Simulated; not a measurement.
# C_Li in LiF (Fm-3m), charge +2

Aim: the structure, spin and electronic states of C_Li in LiF (Fm-3m) with charge +2. The model is a cell of 54 host atoms with 1 Li taken out and 1 C put in.

Calculated with an electronic-structure code; plane-wave PAW DFT, PBEsol; relaxation and single points of a defect supercell at fixed charge in a uniform background.

## (1) The starting structure

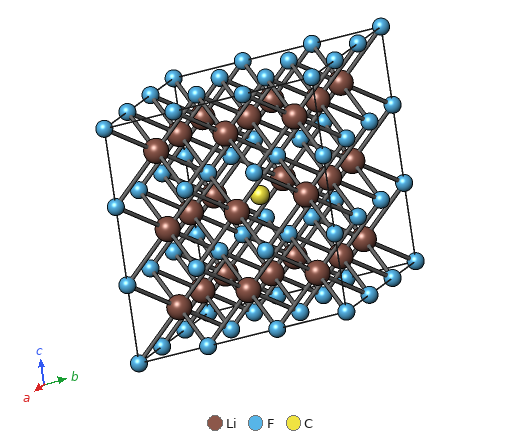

The starting structure, seen slightly off an axis (lithium brown, fluorine blue, carbon yellow). Bonds to atoms that aren't drawn are left out. Some periodic images of atoms are drawn too.

The cell holds 54 atoms: 26 Li, 27 F and 1 C. Cell: a = 8.499 Å, b = 8.499 Å, c = 8.499 Å, α = 60.0°, β = 60.0°, γ = 60.0°. It derives from LiF (space group Fm-3m). Nearest the centre at fractional (0.667, 0.667, 0.333): C51 at 0.00 Å, F28 at 2.00 Å, F34 at 2.00 Å, F32 at 2.00 Å, F44 at 2.00 Å, F46 at 2.00 Å, F50 at 2.00 Å, Li13 at 2.83 Å. The cell carries charge +2.

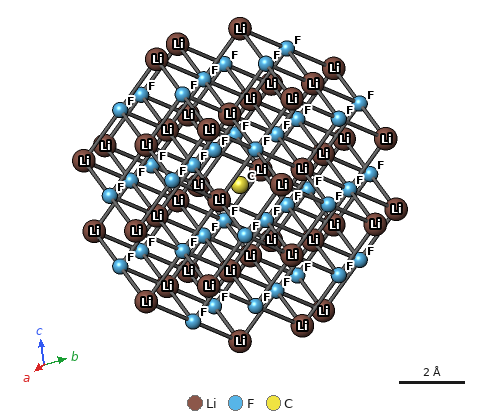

The atoms within 5 Å of the centre.

Structure file:

```xyz
54
Lattice="0.0000 6.0099 6.0099 6.0099 0.0000 6.0099 6.0099 6.0099 0.0000" Properties=species:S:1:pos:R:3 pbc="T T T"
Li    0.0000    0.0000    0.0000
F     2.0033    2.0033    2.0033
Li    2.0033    2.0033    0.0000
F     4.0066    4.0066    2.0033
Li    4.0066    4.0066    0.0000
F     6.0099    6.0099    2.0033
Li    2.0033    0.0000    2.0033
F     4.0066    2.0033    4.0066
Li    4.0066    2.0033    2.0033
F     6.0099    4.0066    4.0066
Li    6.0099    4.0066    2.0033
F     8.0132    6.0099    4.0066
Li    4.0066    0.0000    4.0066
F     6.0099    2.0033    6.0099
Li    6.0099    2.0033    4.0066
F     8.0132    4.0066    6.0099
Li    8.0132    4.0066    4.0066
F    10.0165    6.0099    6.0099
Li    0.0000    2.0033    2.0033
F     2.0033    4.0066    4.0066
Li    2.0033    4.0066    2.0033
F     4.0066    6.0099    4.0066
Li    4.0066    6.0099    2.0033
F     6.0099    8.0132    4.0066
Li    2.0033    2.0033    4.0066
F     4.0066    4.0066    6.0099
Li    4.0066    4.0066    4.0066
F     6.0099    6.0099    6.0099
Li    6.0099    6.0099    4.0066
F     8.0132    8.0132    6.0099
Li    4.0066    2.0033    6.0099
F     6.0099    4.0066    8.0132
Li    6.0099    4.0066    6.0099
F     8.0132    6.0099    8.0132
Li    8.0132    6.0099    6.0099
F    10.0165    8.0132    8.0132
Li    0.0000    4.0066    4.0066
F     2.0033    6.0099    6.0099
Li    2.0033    6.0099    4.0066
F     4.0066    8.0132    6.0099
Li    4.0066    8.0132    4.0066
F     6.0099   10.0165    6.0099
Li    2.0033    4.0066    6.0099
F     4.0066    6.0099    8.0132
Li    4.0066    6.0099    6.0099
F     6.0099    8.0132    8.0132
Li    6.0099    8.0132    6.0099
F     8.0132   10.0165    8.0132
Li    4.0066    4.0066    8.0132
F     6.0099    6.0099   10.0165
C     6.0099    6.0099    8.0132
F     8.0132    8.0132   10.0165
Li    8.0132    8.0132    8.0132
F    10.0165   10.0165   10.0165
```

Screening for the image-charge correction: ε∞ = 2.09, ε0 = 9.46, from a response run on this crystal (DFPT, PBEsol) at that run's own cell.

The cell's shortest repeat is 8.5 Å.

The total moment is held at 1 μB.

## (2) Geometry, PBEsol

Each atom starts 0.05 Å or so off its site in a random direction: a symmetric start keeps its symmetry, and would miss off-centre moves and Jahn–Teller distortions. Forces are taken at one point at (¼, ¼, ¼). The cell holds 2 electrons fewer than the neutral one, with a uniform background that keeps it neutral on the whole. The electron count is odd, so at least one spin is unpaired; this run locks the moment at 1 μB.

qp2_M1.relax/input.yaml

```yaml
crystal:
  lattice:
    - [0.0, 2.00329385, 2.00329385]
    - [2.00329385, 0.0, 2.00329385]
    - [2.00329385, 2.00329385, 0.0]
  atoms:
    - { symbol: Li, position: [0.0, 0.0, 0.0] }
    - { symbol: F, position: [0.5, 0.5, 0.5] }
  supercell: [3, 3, 3]
  defects: [{ substitution: { at: 50, symbol: C } }]
total_charge: 2
basis:
  ecutwfc: 420
  xc_grid: 2
hamiltonian:
  xc: pbesol
  pseudopotentials: { kind: paw, paw: { folder: soft_1 }, xc_functional: pbe }
kpoints:
  mp_grid: { grid: [1, 1, 1], shift: [0.25, 0.25, 0.25] }
magnetization:
  spin_polarized: true
  initial_magnetization: 1
  spin_locking: { lock_magnetization: hard }
scf:
  occupations: { method: fixed }
  max_iter: 60
output:
  forces: true
  charged_corrections: { epsilon: 2.09, static_epsilon: 9.46 }
relax:
  f_tol: 0.02
  max_steps: 80
  random_displacement: { amplitude: 0.05, seed: 1834 }
checkpoint:
  write: "../qp2_M1.relax.run"
  compress: false
  write_wavefunctions: true
  write_every: 100000
```

The run is started by

```sh
> dft run input.yaml --threads 4 --pin off --max-ram 7536MiB --backend cpu --events-out ev --progress --plain --runs-dir out
```

Numbers of over 12 decimals in the logs are rounded to 6 here.

Output:

```text
[... repeated set-up lines and file paths are left out, and long positions are rounded to six places ...]
Engine: dft, aarch64-unknown-linux-gnu
Pseudopotentials: kind: paw
Pseudopotential: Li, paw, valence charge 3, recommended cutoff 420 eV (normal), soft_1/Li.paw
Pseudopotential: F, paw, valence charge 7, recommended cutoff 420 eV (normal), soft_1/F.paw
Pseudopotential: C, paw, valence charge 4, recommended cutoff 420 eV (normal), soft_1/C.paw
Functional definition: PBEsol
  exchange = pbesol_x
  correlation = pbesol_c
Crystal: 54 atoms, lattice volume = 434.138 Å³
Basis set: ecut = 420 eV, 8441 PW (Γ), exchange–correlation on 120×120×120 points (8 copies of the dense FFT grid, shifted against one another)
Bands: 189, of which v1, the nominal top of the filled ones, is band 135 counted from 1 (134 counted from 0)
Symmetry: 1 space group operations
k-points: 1
Non-local potential: Li, projectors of the file, l = 0: 3, l = 1: 2, l = 2: 1
Non-local potential: F, projectors of the file, l = 0: 2, l = 1: 2, l = 2: 1
Non-local potential: C, projectors of the file, l = 0: 2, l = 1: 2, l = 2: 1
PAW form: soft (Blöchl's): semilocal exchange-correlation on the pseudo side does not see the compensation charge
PAW frozen core: F, regenerated for the run's functional, and the local potential with it (the file was generated under x = pbe(κ = 0.804, μ = 0.219515), c = pbe(β = 0.066725))
PAW frozen core: C, regenerated for the run's functional, and the local potential with it (the file was generated under x = pbe(κ = 0.804, μ = 0.219515), c = pbe(β = 0.066725))
PAW one-centre angular grid: Li, 110 points (default); XC on 64 Gauss nodes
PAW one-centre angular grid: F, 110 points (default); XC on 64 Gauss nodes
PAW one-centre angular grid: C, 110 points (default); XC on 64 Gauss nodes
Initial density: superposition of atomic densities (chi_scale 0.1, normalization cell, long waves kept (reshape's long-wave potential 0.09 eV rms))
Starting moments: Σ|m| = 1 μB on 54 of 54 sites
Initial wavefunctions: pseudopotential atomic-orbital guess
Functional: x = pbesol(κ = 0.804, μ = 0.123457), c = pbesol(β = 0.046)
SCF iter   1: F=—  HF=-27218.100312 eV  |F-HF|=—  |Δ(HF+E_count)|=         —  Δρ=4.07e-2 (↑3.02e-2 ↓4.07e-2)  dr2=2.64e1  dr2_m=2.51e-1  M=1.000 μB ∫|m|=1.036 μB  β_m=0.30  ethr=3.10e-3  ⟨swp⟩=4.0  Hψ=1132  notcnv=0  defer=100
preconditioner: auto → Resta (q_TF=auto, 2.519 Å⁻¹)  ε∞=2.8  [insulator: Δε(μ)=2.629 eV  Ē_g=19.408 eV  n_scr=112 (ndim 8)  ℏωp=26.3 eV  f_vac=0.000  ε∞_Penn≈2.8]
spin=Collinear: Resta preconditioning applied to the charge; magnetization (m = ρ↑ − ρ↓) channel mixes plain (no charge-response kernel on spin).
SCF iter   2: F=—  HF=-27215.421179 eV  |F-HF|=—  |Δ(HF+E_count)|=    2.68e0  Δρ=2.84e-2 (↑2.18e-2 ↓2.84e-2)  dr2=1.13e1  dr2_m=1.36e-1  M=1.000 μB ∫|m|=1.031 μB  β_m=0.58  ethr=3.10e-3  ⟨swp⟩=3.0  Hψ=568  notcnv=0  defer=104
SCF iter   3: F=—  HF=-27215.747970 eV  |F-HF|=—  |Δ(HF+E_count)|=   3.27e-1  Δρ=2.48e-2 (↑6.62e-3 ↓2.48e-2)  dr2=3.63e0  dr2_m=5.59e-1  M=1.000 μB ∫|m|=1.126 μB  β_m=0.79  ethr=3.10e-3  ⟨swp⟩=3.0  Hψ=568  notcnv=0  defer=104
SCF iter   4: F=—  HF=-27215.547626 eV  |F-HF|=—  |Δ(HF+E_count)|=   2.00e-1  Δρ=1.94e-2 (↑8.73e-3 ↓1.94e-2)  dr2=2.68e0  dr2_m=1.66e-1  M=1.000 μB ∫|m|=1.090 μB  β_m=0.64  ethr=1.35e-3  ⟨swp⟩=3.0  Hψ=612  notcnv=0  defer=104
SCF iter   5: F=—  HF=-27215.138553 eV  |F-HF|=—  |Δ(HF+E_count)|=   4.09e-1  Δρ=1.42e-2 (↑2.24e-3 ↓1.42e-2)  dr2=6.82e-1  dr2_m=2.07e-1  M=1.000 μB ∫|m|=1.102 μB  β_m=0.82  ethr=9.96e-4  ⟨swp⟩=2.0  Hψ=501  notcnv=0  defer=103
SCF iter   6: F=—  HF=-27215.272710 eV  |F-HF|=—  |Δ(HF+E_count)|=   1.34e-1  Δρ=1.84e-2 (↑4.45e-3 ↓1.84e-2)  dr2=1.74e0  dr2_m=2.56e-1  M=1.000 μB ∫|m|=1.102 μB  β_m=0.61  ethr=2.53e-4  ⟨swp⟩=2.0  Hψ=484  notcnv=0  defer=104
SCF iter   7: F=—  HF=-27215.191135 eV  |F-HF|=—  |Δ(HF+E_count)|=   8.16e-2  Δρ=1.45e-2 (↑2.22e-3 ↓1.45e-2)  dr2=1.00e0  dr2_m=1.78e-1  M=1.000 μB ∫|m|=1.104 μB  β_m=0.44  ethr=2.53e-4  ⟨swp⟩=2.0  Hψ=542  notcnv=0  defer=104
SCF iter   8: F=—  HF=-27215.151317 eV  |F-HF|=—  |Δ(HF+E_count)|=   3.98e-2  Δρ=1.47e-2 (↑1.10e-3 ↓1.47e-2)  dr2=1.32e0  dr2_m=2.10e-1  M=1.000 μB ∫|m|=1.109 μB  β_m=0.39  ethr=2.53e-4  ⟨swp⟩=1.5  Hψ=278  notcnv=0  defer=102
SCF iter   9: F=—  HF=-27215.127071 eV  |F-HF|=—  |Δ(HF+E_count)|=   2.42e-2  Δρ=8.12e-3 (↑6.05e-4 ↓8.12e-3)  dr2=2.94e-1  dr2_m=6.60e-2  M=1.000 μB ∫|m|=1.093 μB  β_m=0.37  ethr=2.53e-4  ⟨swp⟩=2.0  Hψ=281  notcnv=0  defer=105
SCF iter  10: F=—  HF=-27215.133735 eV  |F-HF|=—  |Δ(HF+E_count)|=   6.66e-3  Δρ=9.38e-3 (↑5.94e-4 ↓9.38e-3)  dr2=3.29e-1  dr2_m=8.59e-2  M=1.000 μB ∫|m|=1.093 μB  β_m=0.29  ethr=1.09e-4  ⟨swp⟩=1.0  Hψ=394  notcnv=0  defer=102
SCF iter  11: F=—  HF=-27215.127890 eV  |F-HF|=—  |Δ(HF+E_count)|=   5.85e-3  Δρ=7.18e-3 (↑5.51e-4 ↓7.18e-3)  dr2=2.53e-1  dr2_m=5.08e-2  M=1.000 μB ∫|m|=1.093 μB  β_m=0.37  ethr=1.09e-4  ⟨swp⟩=1.0  Hψ=277  notcnv=0  defer=101
SCF iter  12: F=—  HF=-27215.121927 eV  |F-HF|=—  |Δ(HF+E_count)|=   5.96e-3  Δρ=1.20e-2 (↑4.60e-4 ↓1.20e-2)  dr2=5.13e-1  dr2_m=1.42e-1  M=1.000 μB ∫|m|=1.102 μB  β_m=0.24  ethr=9.39e-5  ⟨swp⟩=1.5  Hψ=278  notcnv=0  defer=101
SCF iter  13: F=—  HF=-27215.112726 eV  |F-HF|=—  |Δ(HF+E_count)|=   9.20e-3  Δρ=6.07e-3 (↑3.41e-4 ↓6.07e-3)  dr2=1.67e-1  dr2_m=3.75e-2  M=1.000 μB ∫|m|=1.088 μB  β_m=0.16  ethr=9.39e-5  ⟨swp⟩=1.0  Hψ=277  notcnv=0  defer=101
SCF iter  14: F=—  HF=-27215.104890 eV  |F-HF|=—  |Δ(HF+E_count)|=   7.84e-3  Δρ=5.55e-3 (↑3.05e-4 ↓5.55e-3)  dr2=1.01e-1  dr2_m=3.03e-2  M=1.000 μB ∫|m|=1.069 μB  β_m=0.37  ethr=6.22e-5  ⟨swp⟩=1.5  Hψ=279  notcnv=0  defer=102
SCF iter  15: F=—  HF=-27215.103887 eV  |F-HF|=—  |Δ(HF+E_count)|=   1.00e-3  Δρ=1.93e-3 (↑3.49e-4 ↓1.93e-3)  dr2=7.77e-3  dr2_m=3.73e-3  M=1.000 μB ∫|m|=1.071 μB  β_m=0.52  ethr=3.77e-5  ⟨swp⟩=1.0  Hψ=335  notcnv=0  defer=101
SCF iter  16: F=—  HF=-27215.106146 eV  |F-HF|=—  |Δ(HF+E_count)|=   2.26e-3  Δρ=4.67e-3 (↑2.73e-4 ↓4.67e-3)  dr2=1.03e-1  dr2_m=2.11e-2  M=1.000 μB ∫|m|=1.073 μB  β_m=0.54  ethr=2.89e-6  ⟨swp⟩=2.0  Hψ=470  notcnv=0  defer=103
SCF iter  17: F=—  HF=-27215.104510 eV  |F-HF|=—  |Δ(HF+E_count)|=   1.64e-3  Δρ=1.32e-3 (↑2.03e-4 ↓1.32e-3)  dr2=7.17e-3  dr2_m=1.67e-3  M=1.000 μB ∫|m|=1.071 μB  β_m=0.47  ethr=2.89e-6  ⟨swp⟩=2.5  Hψ=387  notcnv=0  defer=104
SCF iter  18: F=—  HF=-27215.104943 eV  |F-HF|=—  |Δ(HF+E_count)|=   4.33e-4  Δρ=3.37e-3 (↑8.16e-5 ↓3.37e-3)  dr2=4.62e-2  dr2_m=1.12e-2  M=1.000 μB ∫|m|=1.076 μB  β_m=0.32  ethr=2.66e-6  ⟨swp⟩=1.5  Hψ=278  notcnv=0  defer=104  recentre
[...]
relax step   5: F+E_penalty+E_count = -27218.19261507 eV  Δ(F+E_penalty+E_count) = -7.429e-1 eV  max|allowed force component| = 1.787e0 eV/Å  Δτ_max = 0.1287 Å  (7 SCF iters, dr2 threshold 1.00e-4 eV, accepted)
relax step   6: F+E_penalty+E_count = -27218.68092191 eV  Δ(F+E_penalty+E_count) = -4.883e-1 eV  max|allowed force component| = 2.509e0 eV/Å  Δτ_max = 0.1946 Å  (7 SCF iters, dr2 threshold 1.00e-4 eV, accepted)
relax step   7: F+E_penalty+E_count = -27219.10253636 eV  Δ(F+E_penalty+E_count) = -4.216e-1 eV  max|allowed force component| = 1.214e0 eV/Å  Δτ_max = 0.0644 Å  (5 SCF iters, dr2 threshold 1.00e-4 eV, accepted)
relax step   8: F+E_penalty+E_count = -27219.64719818 eV  Δ(F+E_penalty+E_count) = -5.447e-1 eV  max|allowed force component| = 2.406e-1 eV/Å  Δτ_max = 0.2000 Å  (6 SCF iters, dr2 threshold 1.00e-4 eV, accepted)
relax step   9: F+E_penalty+E_count = -27219.68518734 eV  Δ(F+E_penalty+E_count) = -3.799e-2 eV  max|allowed force component| = 6.245e-2 eV/Å  Δτ_max = 0.0680 Å  (6 SCF iters, dr2 threshold 3.62e-6 eV, accepted)
SCF iter   1: F=—  HF=-27219.687140 eV  |F-HF|=—  |Δ(HF+E_count)|=         —  Δρ=9.64e-4 (↑9.05e-4 ↓9.64e-4)  dr2=5.48e-3  dr2_m=1.78e-4  M=1.000 μB ∫|m|=1.045 μB  β_m=0.30  ethr=2.20e-5  ⟨swp⟩=5.0  Hψ=711  notcnv=0  defer=105
SCF iter   2: F=—  HF=-27219.688359 eV  |F-HF|=—  |Δ(HF+E_count)|=   1.22e-3  Δρ=6.82e-4 (↑6.39e-4 ↓6.82e-4)  dr2=2.82e-3  dr2_m=9.50e-5  M=1.000 μB ∫|m|=1.045 μB  β_m=0.65  ethr=2.04e-6  ⟨swp⟩=1.5  Hψ=395  notcnv=0  defer=104
SCF iter   3: F=—  HF=-27219.689816 eV  |F-HF|=—  |Δ(HF+E_count)|=   1.46e-3  Δρ=1.13e-4 (↑1.13e-4 ↓1.13e-4)  dr2=1.42e-4  dr2_m=6.22e-7  M=1.000 μB ∫|m|=1.045 μB  β_m=0.59  ethr=1.05e-6  ⟨swp⟩=2.0  Hψ=551  notcnv=0  defer=105
SCF iter   4: F=—  HF=-27219.689805 eV  |F-HF|=—  |Δ(HF+E_count)|=   1.06e-5  Δρ=3.24e-5 (↑3.04e-5 ↓3.24e-5)  dr2=8.10e-6  dr2_m=1.59e-7  M=1.000 μB ∫|m|=1.045 μB  β_m=0.79  ethr=5.27e-8  ⟨swp⟩=2.0  Hψ=495  notcnv=0  defer=100
SCF iter   5: F=—  HF=-27219.690374 eV  |F-HF|=—  |Δ(HF+E_count)|=   5.69e-4  Δρ=8.21e-6 (↑7.95e-6 ↓8.21e-6)  dr2=6.72e-7  dr2_m=4.24e-9  M=1.000 μB ∫|m|=1.045 μB  β_m=0.81  ethr=3.01e-9  ⟨swp⟩=2.0  Hψ=547  notcnv=0  defer=100
SCF iter   6: F=—  HF=-27219.690374 eV  |F-HF|=—  |Δ(HF+E_count)|=   2.83e-7  Δρ=5.37e-6 (↑4.81e-6 ↓5.37e-6)  dr2=2.64e-7  dr2_m=1.28e-9  M=1.000 μB ∫|m|=1.045 μB  β_m=0.70  ethr=3.72e-11  ⟨swp⟩=4.0  Hψ=1079  notcnv=0
SCF iter   7: F=-27219.690374 eV  HF=-27219.690374 eV  |F-HF|=4.23e-9  |Δ(HF+E_count)|=   3.70e-8  Δρ=9.81e-7 (↑9.35e-7 ↓9.81e-7)  dr2=1.02e-8  dr2_m=9.35e-11  M=1.000 μB ∫|m|=1.045 μB  ethr=3.72e-11  ⟨swp⟩=2.0  Hψ=941  notcnv=0
SCF 10 converged in 7 iterations: F = -27219.690374 eV  dr2 = 1.02e-8
relax step  10: F+E_penalty+E_count = -27219.69037422 eV  Δ(F+E_penalty+E_count) = -5.187e-3 eV  max|allowed force component| = 1.150e-2 eV/Å  Δτ_max = 0.0201 Å  (7 SCF iters, accepted)
NSCF: frozen V_eff on 1 k-points
the band table was solved once a step of the walk had ended and its energy, with any forces and stress, was formed, with the checks that follow a solve (1809 applications of the Hamiltonian). They found nothing against the state; [...]
SCF converged after 7 iterations
Stability checked in part: among states of this total moment the steps that led to this state did not find it unstable. No probe was made; neither looks for a lower state of another moment (fixed_total_moment; see scf.lower_state_search)
Magnetization: 1.0000 μB (135.0000 up, 134.0000 down)
Absolute magnetization: 1.0458 μB (∫|ρ↑−ρ↓|, with the PAW one-centre terms)
Spin contamination: 0.0017 ħ² per cell (⟨S²⟩ above its minimum at these occupations)
Per-site moments (μB) at R_I (Å): [(0.000102778, 0.764235), (-5.5551766866917004e-5, 0.826909), (7.111930095420545e-7, 0.826909), [... 51 left out ...]
Free energy (F): -27219.690374 eV
Harris-Foulkes:  -27219.690374 eV  (|F-HF|=4.23e-9)
Internal energy: -27219.690374 eV  (E = F + TS)
E sigma→0 (E₀):  -27219.690374 eV
Fermi energy:    2.788529 (↑ 2.788529, ↓ 1.252195) eV
--- Per-component energies (eV) ---
  E_band       = -3108.987287
  E_kinetic    = 5871.181439
  E_local      = -17838.667311  (includes V_loc(G=0)·N_el)
  E_nonlocal   = 1880.534321
  E_hartree    = 6197.421609
  E_xc         = -2336.620981
  E_vxc        = -3015.644615  (∫ρ·V_xc dr)
  E_paw        = -6035.145714  (= ΣΔE_a)
  E_vpaw       = -2401.260381  (= ΣTr[D̂ρ^β])
  E_aug_tail   = 0.026128  (compensation charges beyond the density's cutoff)
  E_ewald      = -14959.586918
  E_core_change = 1.167052  (= ΣΔE_core)
  E_smearing   = -0.000000  (= −TS)
  E_closure    = -0.000000  (closes the sum)
  E_deformation_potential = 31.374660  (in the stress; not in F)
  Σ components = -27219.690374   (vs F -27219.690374, Δ=0.00e0)
--- Forces (eV/Å), atoms counted from 1 ---
  atom   1  Li    -0.00116845    -0.00186699    -0.00007618
  atom   2  F     -0.00253795    -0.00237839     0.00131522
  [... 25 atoms left out ...]
  atom  28  F      0.00327852     0.00210305     0.01150391
  [... 3 atoms left out ...]
  atom  32  F      0.00469451     0.00775753    -0.00303027
  [... 1 atom left out ...]
  atom  34  F     -0.00946149     0.00219581    -0.00071972
  atom  35  Li     0.00295440    -0.00179750    -0.00462087
  [... 8 atoms left out ...]
  atom  44  F      0.00560895     0.00575558    -0.00423073
  [... 1 atom left out ...]
  atom  46  F      0.00198639    -0.00845860    -0.00101798
  atom  47  Li    -0.00282018     0.00242881    -0.00212554
  [... 2 atoms left out ...]
  atom  50  F      0.00531355     0.00127735    -0.00546209
  atom  51  C     -0.01055703    -0.00694910     0.01108688
  [... 1 atom left out ...]
  atom  53  Li     0.00125970     0.00326985     0.00301342
  [... 1 atom left out ...]
  max |Σ_I F_I| component: 1.45e-5 eV/Å
--- Charged-cell corrections in eV (Makov–Payne, q = +2.000 e, ε = 9.460) ---
  F (periodic)     = -27219.690374  (uncorrected; the corrections below are reported, never added to it)
  E_corr1          = +1.161237  (monopole, q²α_M/2εL)
  F Makov-Payne    = -27218.529137  (F + E_corr1; no measured alignment; for a localised charge, not one spread in a band: unchecked)
  no potential alignment in this run, which stands beside a crystal: run the host's input off dft write-host-input, and read the two finished runs by dft place-levels (neither reads a slab, a wire or a sheet, whose cell leaves a vacuum)
--- Band table (eV) ---
  k-point 0 ↑: bands = ["-39.1186", "-39.1122", "-39.1110", "-39.0165", [... 181 left out ...] "18.2055", "18.4091", "18.4755", "18.5209"]
  k-point 0 ↓: bands = ["-39.1178", "-39.1113", "-39.1103", "-39.0162", [... 181 left out ...] "18.2236", "18.4193", "18.4876", "18.5323"]
--- Relaxed structure (10 steps of the walk, 10 accepted, 0 SCFs on fresh bases) ---
  F+E_penalty+E_count = -27219.69037422 eV   max|allowed force component| = 1.150e-2 eV/Å
  atoms:
    - { symbol: Li, position: [0.011992, 0.013496, -0.013045] }
    - { symbol: F, position: [0.164540, 0.166073, 0.167793] }
    [... 25 atoms left out ...]
    - { symbol: F, position: [0.490767, 0.492339, 0.504097] }
    [... 3 atoms left out ...]
    - { symbol: F, position: [0.540898, 0.797927, 0.194800] }
    [... 1 atom left out ...]
    - { symbol: F, position: [0.490997, 0.844029, 0.504373] }
    - { symbol: Li, position: [0.345673, 0.666025, 0.653822] }
    [... 8 atoms left out ...]
    - { symbol: F, position: [0.796127, 0.542599, 0.194839] }
    [... 1 atom left out ...]
    - { symbol: F, position: [0.842422, 0.492569, 0.504408] }
    - { symbol: Li, position: [0.664392, 0.347189, 0.653929] }
    [... 2 atoms left out ...]
    - { symbol: F, position: [0.796187, 0.797735, 0.194909] }
    - { symbol: C, position: [0.686241, 0.687961, 0.269240] }
    [... 1 atom left out ...]
    - { symbol: Li, position: [0.664357, 0.665980, 0.653850] }
    [... 1 atom left out ...]
```

Wall time 97 s (4 threads of Arm Neoverse V1, shared host); peak memory 1.2 GiB.

[end of part 1 of 2]

[Logs are printed without paths, hosts, clocks, repeated set-up lines and the standing remarks that a program may print on its own settings, such as how far it seeks lower states.]

[Hosts, paths, dates, database ids (printed as entryN), source tags and the programs' standing remarks are cut or masked in the printed files.]

[A defect's name tells the site on which it was built; relaxed atoms can leave that site.]

[For some hosts the program warned that the k-mesh of the response run may be too coarse for force constants and the static dielectric constant; such warnings are not shown here.]
